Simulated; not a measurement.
## WSe2: single-point calculation

- system: WSe2 (P6₃/mmc, 24 atoms in the cell)
- method: DFT, r2SCAN, dispersion d3bj, plane waves, PAW, no spin polarisation

The structure derives from a Materials Project entry. Figures and captions count atoms from 1; the log counts them from 0 in places.

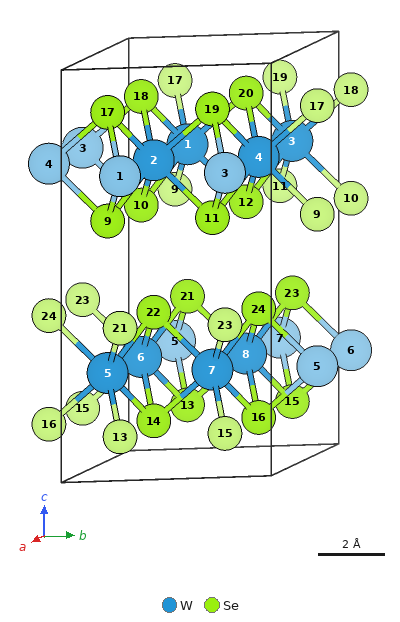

*The structure (ball-and-stick view of the cell of the calculation, seen slightly off an axis; neighbours outside the cell are drawn fainter; atoms are numbered from 1 in the order of the input). An atom can appear more than once, as a periodic image.*

Near neighbours in the periodic cell (some may lie outside the picture): W has 6 Se at 2.53 Å; Se has 3 W at 2.53 Å.

## The input
```yaml
crystal:
  lattice:
    - [6.5580811082, -1.0e-10, 0.0]
    - [-3.2790405542, -5.6794648398, 0.0]
    - [0.0, 0.0, -12.7928245273]
  atoms:
    - { symbol: W, position: [0.1666666667, 0.3333333333, 0.7499841175] }
    - { symbol: W, position: [0.6666666667, 0.3333333333, 0.7499841175] }
    - { symbol: W, position: [0.1666666667, 0.8333333333, 0.7499841175] }
    - { symbol: W, position: [0.6666666667, 0.8333333333, 0.7499841175] }
    - { symbol: W, position: [0.8333333333, 0.1666666667, 0.2500158825] }
    - { symbol: W, position: [0.3333333333, 0.1666666667, 0.2500158825] }
    - { symbol: W, position: [0.8333333333, 0.6666666667, 0.2500158825] }
    - { symbol: W, position: [0.3333333333, 0.6666666667, 0.2500158825] }
    - { symbol: Se, position: [0.8333333333, 0.1666666667, 0.6183242112] }
    - { symbol: Se, position: [0.3333333333, 0.1666666667, 0.6183242112] }
    - { symbol: Se, position: [0.8333333333, 0.6666666667, 0.6183242112] }
    - { symbol: Se, position: [0.3333333333, 0.6666666667, 0.6183242112] }
    - { symbol: Se, position: [0.1666666667, 0.3333333333, 0.1183564148] }
    - { symbol: Se, position: [0.6666666667, 0.3333333333, 0.1183564148] }
    - { symbol: Se, position: [0.1666666667, 0.8333333333, 0.1183564148] }
    - { symbol: Se, position: [0.6666666667, 0.8333333333, 0.1183564148] }
    - { symbol: Se, position: [0.8333333333, 0.1666666667, 0.8816435852] }
    - { symbol: Se, position: [0.3333333333, 0.1666666667, 0.8816435852] }
    - { symbol: Se, position: [0.8333333333, 0.6666666667, 0.8816435852] }
    - { symbol: Se, position: [0.3333333333, 0.6666666667, 0.8816435852] }
    - { symbol: Se, position: [0.1666666667, 0.3333333333, 0.3816757888] }
    - { symbol: Se, position: [0.6666666667, 0.3333333333, 0.3816757888] }
    - { symbol: Se, position: [0.1666666667, 0.8333333333, 0.3816757888] }
    - { symbol: Se, position: [0.6666666667, 0.8333333333, 0.3816757888] }
basis:
  xc_grid: 2
  ecutrho_ratio: 4
kpoints:
  mp_grid: { grid: [2, 2, 1], shift: [0.0, 0.0, 0.5] }
hamiltonian:
  xc: r2scan
  dispersion: d3bj
scf:
  occupations: { method: gaussian, width: 0.01 }
output:
  forces: true
  eigenvalues: true
  stress: true
```

Run on 4 threads of Intel Xeon (Granite Rapids), 32 GiB of memory available, shared host.

Launch command:
```bash
dft run input.yaml --threads 4 --pin off --max-ram 10240MiB --backend cpu --events-out ev --progress --plain --runs-dir out
```

## Output
```
Warning: the engine holds no damping parameters fitted to this dispersion correction and functional, so the run takes those fitted to r2scan beside the three-body term, which d3bj leaves out (hamiltonian.dispersion, under Limitations)
Engine: dft, x86_64-unknown-linux-gnu
Pseudopotentials: kind: paw
Pseudopotential: W, paw, valence charge 14, recommended cutoff 500 eV (meta_gga), W.paw
Pseudopotential: Se, paw, valence charge 16, recommended cutoff 500 eV (meta_gga), Se.paw
Functional definition: r2SCAN
  parameter k0 = 0.174
  parameter k1 = 0.065
  parameter a1 = 4.9479
  exchange = r2scan_x(k0 = k0, k1 = k1, a1 = a1)
  correlation = r2scan_c
Crystal: 24 atoms, lattice volume = 476.487 Å³
Basis set: ecut = 500 eV, 12053 PW (Γ), exchange–correlation on 96×96×192 points (8 copies of the dense FFT grid, shifted against one another)
Bands: 221, of which v1, the nominal top of the filled ones, is band 184 counted from 1 (183 counted from 0)
Symmetry: 48 space group operations
Space group: P-3m1 (ITA 164), of the structure as read, at distance tolerance 7.8e-5 Å
k-points: 2 of 4
Non-local potential: W, projectors of the file, l = 0: 3, l = 1: 2, l = 2: 2, l = 3: 1
Non-local potential: Se, projectors of the file, l = 0: 2, l = 1: 2, l = 2: 3, l = 3: 1
PAW form: soft (Blöchl's): semilocal exchange-correlation on the pseudo side does not see the compensation charge
PAW frozen core: W, regenerated for the run's functional (the file was generated under x = pbe(κ = 0.804, μ = 0.2195149727645171), c = pbe(β = 0.06672455060314922))
PAW frozen core: Se, regenerated for the run's functional (the file was generated under x = pbe(κ = 0.804, μ = 0.2195149727645171), c = pbe(β = 0.06672455060314922))
PAW one-centre angular grid: W, 590 points (default); XC on 160 Gauss nodes
PAW one-centre angular grid: Se, 590 points (default); XC on 160 Gauss nodes
Initial density: superposition of atomic densities (neutral atoms: chi_scale 0, normalization atom), corrected by the library's trained network
Initial wavefunctions: pseudopotential atomic-orbital guess
Functional: x = r2scan, c = r2scan; τ floored in thin density (d = 2e-4 eV/Å³)
SCF iter   1: F=—  HF=-170848.138586 eV  |F-HF|=—  |Δ(HF+E_count)|=         —  Δρ=5.75e-3  dr2=1.20e-1  dr2_τ=3.46e-1  ethr=1.77e-3  ⟨swp⟩=6.5  Hψ=1648  notcnv=0  defer=12
preconditioner: auto → Resta (q_TF=auto, 2.613 Å⁻¹)  ε∞=5.8  [insulator: Δε(μ)=2.033 eV  Ē_g=9.288 eV  σ=0.010 eV  W_gap=1.00  n_scr=136 (ndim 8)  ℏωp=20.4 eV  f_vac=0.035  D(μ)=0.00/eV (n_scr^D=0)  ε∞_Penn≈5.8]
SCF iter   2: F=—  HF=-170848.641506 eV  |F-HF|=—  |Δ(HF+E_count)|=   5.03e-1  Δρ=3.86e-3  dr2=3.69e-2  dr2_τ=3.82e-3  ethr=3.26e-5  ⟨swp⟩=3.0  Hψ=894  notcnv=0  defer=56
SCF iter   3: F=—  HF=-170848.674670 eV  |F-HF|=—  |Δ(HF+E_count)|=   3.32e-2  Δρ=1.38e-3  dr2=5.05e-3  dr2_τ=3.58e-4  ethr=1.00e-5  ⟨swp⟩=2.0  Hψ=516  notcnv=0  defer=40
automatic band count: iteration 3 solves 213 bands in place of 221: the levels show a gap, and the empty bands left out lie too high to hold charge; the band table lists the bands solved (type scf.n_extra_bands for more)
SCF iter   4: F=—  HF=-170848.679528 eV  |F-HF|=—  |Δ(HF+E_count)|=   4.86e-3  Δρ=1.75e-4  dr2=1.07e-4  dr2_τ=1.18e-5  ethr=1.37e-6  ⟨swp⟩=2.0  Hψ=596  notcnv=0  defer=40
SCF iter   5: F=—  HF=-170848.679586 eV  |F-HF|=—  |Δ(HF+E_count)|=   5.90e-5  Δρ=6.08e-5  dr2=2.24e-5  dr2_τ=1.50e-6  ethr=2.89e-8  ⟨swp⟩=2.0  Hψ=738  notcnv=0  defer=40
SCF iter   6: F=—  HF=-170848.679831 eV  |F-HF|=—  |Δ(HF+E_count)|=   2.45e-4  Δρ=1.88e-5  dr2=2.42e-6  dr2_τ=9.57e-8  ethr=6.08e-9  ⟨swp⟩=2.0  Hψ=738  notcnv=0  defer=40
SCF iter   7: F=—  HF=-170848.679832 eV  |F-HF|=—  |Δ(HF+E_count)|=   9.61e-7  Δρ=1.05e-5  dr2=1.69e-6  dr2_τ=1.11e-7  ethr=6.58e-10  ⟨swp⟩=2.0  Hψ=530  notcnv=0  defer=40
SCF iter   8: F=—  HF=-170848.679832 eV  |F-HF|=—  |Δ(HF+E_count)|=   7.63e-8  Δρ=3.70e-6  dr2=1.56e-7  dr2_τ=1.67e-9  ethr=4.59e-10  ⟨swp⟩=2.0  Hψ=490  notcnv=0  defer=40
SCF iter   9: F=-170848.679832 eV  HF=-170848.679832 eV  |F-HF|=1.61e-8  |Δ(HF+E_count)|=   3.61e-9  Δρ=1.12e-6  dr2=2.10e-8  dr2_τ=9.31e-10  ethr=2.72e-11  ⟨swp⟩=9.0  Hψ=1621  notcnv=0
SCF 1 converged in 9 iterations: F = -170848.679832 eV  dr2 = 2.10e-8
  greatest PAW one-centre occupation: 1.000 electrons in one spin orbital (limit 2), on the Se atom at site 19 (counted from 0), in its partial waves of l = 2
```

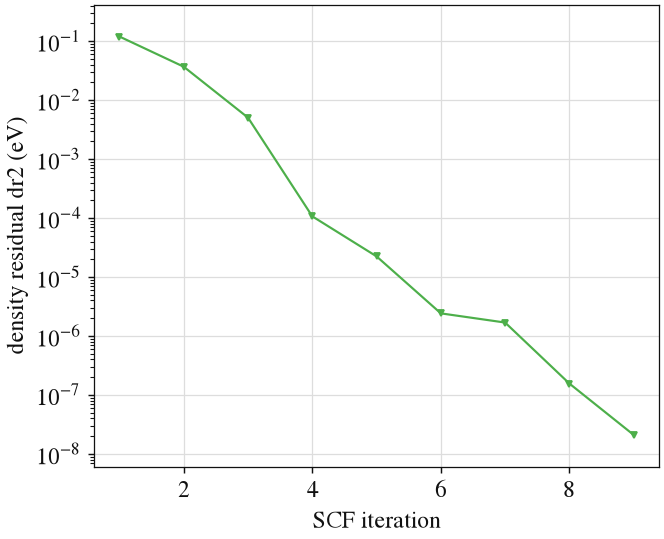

*Convergence of the self-consistent field: density residual dr2 against the SCF iteration.*

The residual falls at every step.

```
SCF converged after 9 iterations
Free energy (F): -170848.679832 eV
Harris-Foulkes:  -170848.679832 eV  (|F-HF|=1.61e-8)
Internal energy: -170848.679832 eV  (E = F + TS)
E sigma→0 (E₀):  -170848.679832 eV
Fermi energy:    13.960413 eV
--- Per-component energies (eV) ---
  E_band       = -6935.278167
  E_kinetic    = 5525.892248
  E_local      = -44351.859888  (includes V_loc(G=0)·N_el)
  E_nonlocal   = -9505.226886
  E_hartree    = 21376.688407
  E_xc         = -3574.572109
  E_vxc        = -3783.613418  (∫ρ·V_xc dr)
  E_paw        = -99550.037416  (= ΣΔE_a)
  E_vpaw       = 2236.362202  (= ΣTr[D̂ρ^β])
  E_aug_tail   = -0.003873  (compensation charges beyond the density's cutoff)
  E_vtau       = 189.790883  (kinetic-family band-sum trace: ∫τ·v_τ [+ j·A + Jᵃ·Aᵃ] dr)
  E_ewald      = -40731.217011
  E_disp       = -5.403390  (pairwise vdW)
  E_core_change = -32.939914  (= ΣΔE_core)
  E_smearing   = -0.000000  (= −TS)
  E_closure    = 0.000000  (closes the sum)
  Σ components = -170848.679832   (vs F -170848.679832, Δ=0.00e0)
--- Forces (eV/Å), atoms counted from 1 ---
  atom   1  W      0.00000000     0.00000000    -0.00009224
  atom   2  W      0.00000000     0.00000000    -0.00009224
  atom   3  W      0.00000000     0.00000000    -0.00009224
  atom   4  W     -0.00000000     0.00000000    -0.00009224
  atom   5  W     -0.00000000    -0.00000000     0.00009224
  atom   6  W     -0.00000000    -0.00000000     0.00009224
  atom   7  W     -0.00000000    -0.00000000     0.00009224
  atom   8  W     -0.00000000    -0.00000000     0.00009224
  atom   9  Se    -0.00000000    -0.00000000    -0.36692819
  atom  10  Se    -0.00000000    -0.00000000    -0.36692819
  atom  11  Se    -0.00000000    -0.00000000    -0.36692819
  atom  12  Se    -0.00000000    -0.00000000    -0.36692819
  atom  13  Se     0.00000000     0.00000000    -0.36630165
  atom  14  Se     0.00000000     0.00000000    -0.36630165
  atom  15  Se     0.00000000     0.00000000    -0.36630165
  atom  16  Se     0.00000000     0.00000000    -0.36630165
  atom  17  Se    -0.00000000    -0.00000000     0.36630165
  atom  18  Se    -0.00000000    -0.00000000     0.36630165
  atom  19  Se    -0.00000000    -0.00000000     0.36630165
  atom  20  Se    -0.00000000    -0.00000000     0.36630165
  atom  21  Se     0.00000000     0.00000000     0.36692819
  atom  22  Se     0.00000000     0.00000000     0.36692819
  atom  23  Se     0.00000000     0.00000000     0.36692819
  atom  24  Se     0.00000000     0.00000000     0.36692819
  max |Σ_I F_I| component: 6.41e-18 eV/Å
--- Stress (GPa, compression-positive) ---
        0.428081      -0.000000       0.000000
       -0.000000       0.428081       0.000000
        0.000000       0.000000      -2.196826
  P = ⅓ Tr σ = -0.4469 GPa (-4.469 kbar)
--- Band table (eV) ---
  k-point 0: bands = ["-63.0291", "-63.0291", "-63.0169", "-63.0169", "-63.0169", "-63.0169", "-63.0169", "-63.0169", "-35.5976", "-35.5976", "-35.5976", "-35.5976", "-35.5976", "-35.5976", "-35.5970", "-35.5970", "-35.5970", "-35.5970", "-35.5962", "-35.5962", "-35.5962", "-35.5962", "-35.5960", "-35.5960", "-35.5960", "-35.5960", "-35.5960", "-35.5960", "-35.5918", "-35.5918", "-35.5918", "-35.5918", "-35.5918", "-35.5918", "-35.5912", "-35.5912", "-35.5912", "-35.5912", "-35.5912", "-35.5912",
      "-35.5732", "-35.5732", "-35.5732", "-35.5732", "-35.5732", "-35.5732", "-35.5724", "-35.5724", "-35.5724", "-35.5724", "-35.5724", "-35.5724", "-35.5723", "-35.5723", "-35.5723", "-35.5723", "-35.5723", "-35.5723", "-35.5715", "-35.5715", "-35.5714", "-35.5714", "-35.5705", "-35.5705", "-35.5705", "-35.5705", "-35.5705", "-35.5705", "-35.5701", "-35.5701", "-35.5701", "-35.5701", "-35.5601", "-35.5601", "-35.5578", "-35.5578", "-35.5576", "-35.5576", "-35.5576", "-35.5576",
      "-35.5576", "-35.5576", "-35.5550", "-35.5550", "-35.5550", "-35.5550", "-35.5550", "-35.5550", "-26.7902", "-26.7902", "-26.7902", "-26.7902", "-26.7902", "-26.7902", "-26.6810", "-26.6810", "-26.6257", "-26.6257", "-26.6257", "-26.6257", "-26.6257", "-26.6257", "-26.5925", "-26.5925", "-26.5925", "-26.5925", "-26.5925", "-26.5925", "-26.5320", "-26.5320", "-26.5320", "-26.5320", "-2.7036", "-2.7033", "-1.3511", "-1.3507", "-0.5633", "-0.5633", "-0.5633", "-0.5631",
      "-0.5631", "-0.5631", "-0.3034", "-0.3034", "-0.3034", "-0.3034", "-0.3034", "-0.3034", "6.1256", "6.1256", "6.1256", "6.1259", "6.1259", "6.1259", "6.1578", "6.1585", "7.2743", "7.2743", "7.2743", "7.2746", "7.2746", "7.2746", "8.4739", "8.4739", "8.4739", "8.4743", "8.4743", "8.4743", "9.6928", "9.6928", "9.6928", "9.6930", "9.6930", "9.6930", "10.3848", "10.3848", "10.3848", "10.3850", "10.3850", "10.3850",
      "10.3903", "10.3910", "10.4125", "10.4125", "10.4125", "10.4125", "11.5812", "11.5812", "11.5813", "11.5813", "11.7451", "11.7451", "11.7451", "11.7453", "11.7453", "11.7453", "11.8179", "11.8179", "11.8179", "11.8181", "11.8181", "11.8181", "12.9511", "12.9517", "15.4949", "15.4949", "15.4949", "15.4949", "15.4949", "15.4949", "15.8353", "15.8353", "15.8353", "15.8354", "15.8354", "15.8354", "15.9324", "15.9324", "15.9326", "15.9326",
      "16.1276", "16.1276", "16.1277", "16.1277", "16.8455", "16.8455", "16.8455", "16.8457", "16.8457", "16.8457", "17.4185", "17.4185", "17.4185"]
  k-point 1: bands = ["-63.0230", "-63.0230", "-63.0230", "-63.0230", "-63.0169", "-63.0169", "-63.0169", "-63.0169", "-35.5969", "-35.5969", "-35.5968", "-35.5968", "-35.5965", "-35.5965", "-35.5965", "-35.5965", "-35.5961", "-35.5961", "-35.5961", "-35.5961", "-35.5949", "-35.5949", "-35.5949", "-35.5949", "-35.5944", "-35.5944", "-35.5944", "-35.5944", "-35.5937", "-35.5937", "-35.5937", "-35.5937", "-35.5928", "-35.5928", "-35.5928", "-35.5928", "-35.5926", "-35.5926", "-35.5926", "-35.5926",
      "-35.5733", "-35.5733", "-35.5733", "-35.5733", "-35.5726", "-35.5726", "-35.5726", "-35.5726", "-35.5721", "-35.5721", "-35.5720", "-35.5720", "-35.5719", "-35.5719", "-35.5719", "-35.5719", "-35.5716", "-35.5716", "-35.5715", "-35.5715", "-35.5715", "-35.5715", "-35.5715", "-35.5715", "-35.5710", "-35.5710", "-35.5710", "-35.5710", "-35.5703", "-35.5703", "-35.5703", "-35.5703", "-35.5589", "-35.5589", "-35.5589", "-35.5589", "-35.5577", "-35.5577", "-35.5577", "-35.5577",
      "-35.5564", "-35.5564", "-35.5564", "-35.5564", "-35.5551", "-35.5551", "-35.5551", "-35.5551", "-26.7425", "-26.7425", "-26.7425", "-26.7425", "-26.6626", "-26.6626", "-26.6626", "-26.6626", "-26.6534", "-26.6534", "-26.6534", "-26.6534", "-26.6413", "-26.6413", "-26.6413", "-26.6413", "-26.6257", "-26.6257", "-26.6257", "-26.6257", "-26.5623", "-26.5623", "-26.5623", "-26.5623", "-1.8001", "-1.8001", "-1.7998", "-1.7998", "-0.8804", "-0.8804", "-0.8801", "-0.8801",
      "-0.6135", "-0.6135", "-0.6134", "-0.6134", "-0.2901", "-0.2901", "-0.2899", "-0.2899", "7.0152", "7.0152", "7.0152", "7.0152", "7.1129", "7.1129", "7.1136", "7.1136", "7.5989", "7.5989", "7.5990", "7.5990", "8.3383", "8.3383", "8.3386", "8.3386", "8.3386", "8.3386", "8.3388", "8.3388", "9.1300", "9.1300", "9.1303", "9.1303", "9.2360", "9.2360", "9.2362", "9.2362", "9.5836", "9.5836", "9.5839", "9.5839",
      "10.4598", "10.4598", "10.4600", "10.4600", "10.6502", "10.6502", "10.6505", "10.6505", "10.9665", "10.9665", "10.9667", "10.9667", "11.1914", "11.1914", "11.1915", "11.1915", "11.8663", "11.8663", "11.8664", "11.8664", "12.3010", "12.3010", "12.3011", "12.3011", "14.9692", "14.9692", "14.9695", "14.9695", "15.0261", "15.0261", "15.0262", "15.0262", "15.3587", "15.3587", "15.3590", "15.3590", "15.7765", "15.7765", "15.7767", "15.7767",
      "16.1903", "16.1903", "16.1907", "16.1907", "16.1980", "16.1980", "16.1983", "16.1983", "16.9928", "16.9928", "16.9931", "16.9931", "17.7579"]
```

## Summary

```csv
quantity,value
outcome,converged
space group (tolerance 0.01 Å),P6₃/mmc (194)
electrons treated,368
free energy,−170848.6798 eV
Fermi energy,13.960 eV
gap on the k-point mesh,2.02 eV
pressure,−0.45 GPa
largest force (length of the vector),0.367 eV/Å
wall time,3.6 s (CPU time 13 s)
peak memory,1.6 GiB
```

## Notes

Settings chosen away from the usual ones: hamiltonian.xc set to r2scan (from pbe); kpoints.mp_grid.grid set to [2, 2, 1] (from [3, 3, 2]); basis.ecutrho_ratio set to 4; basis.ecutwfc removed. These settings are looser than, or depart from, a standard set-up, so the numbers are not reference values for this system. Notes on the run: the dispersion correction has no parameters fitted for this combination and takes those fitted for r2SCAN with other terms. So coarse a mesh can miss the band edges, so the true gap of this method can be much smaller, or zero. Spin–orbit coupling is left out, which matters for W.
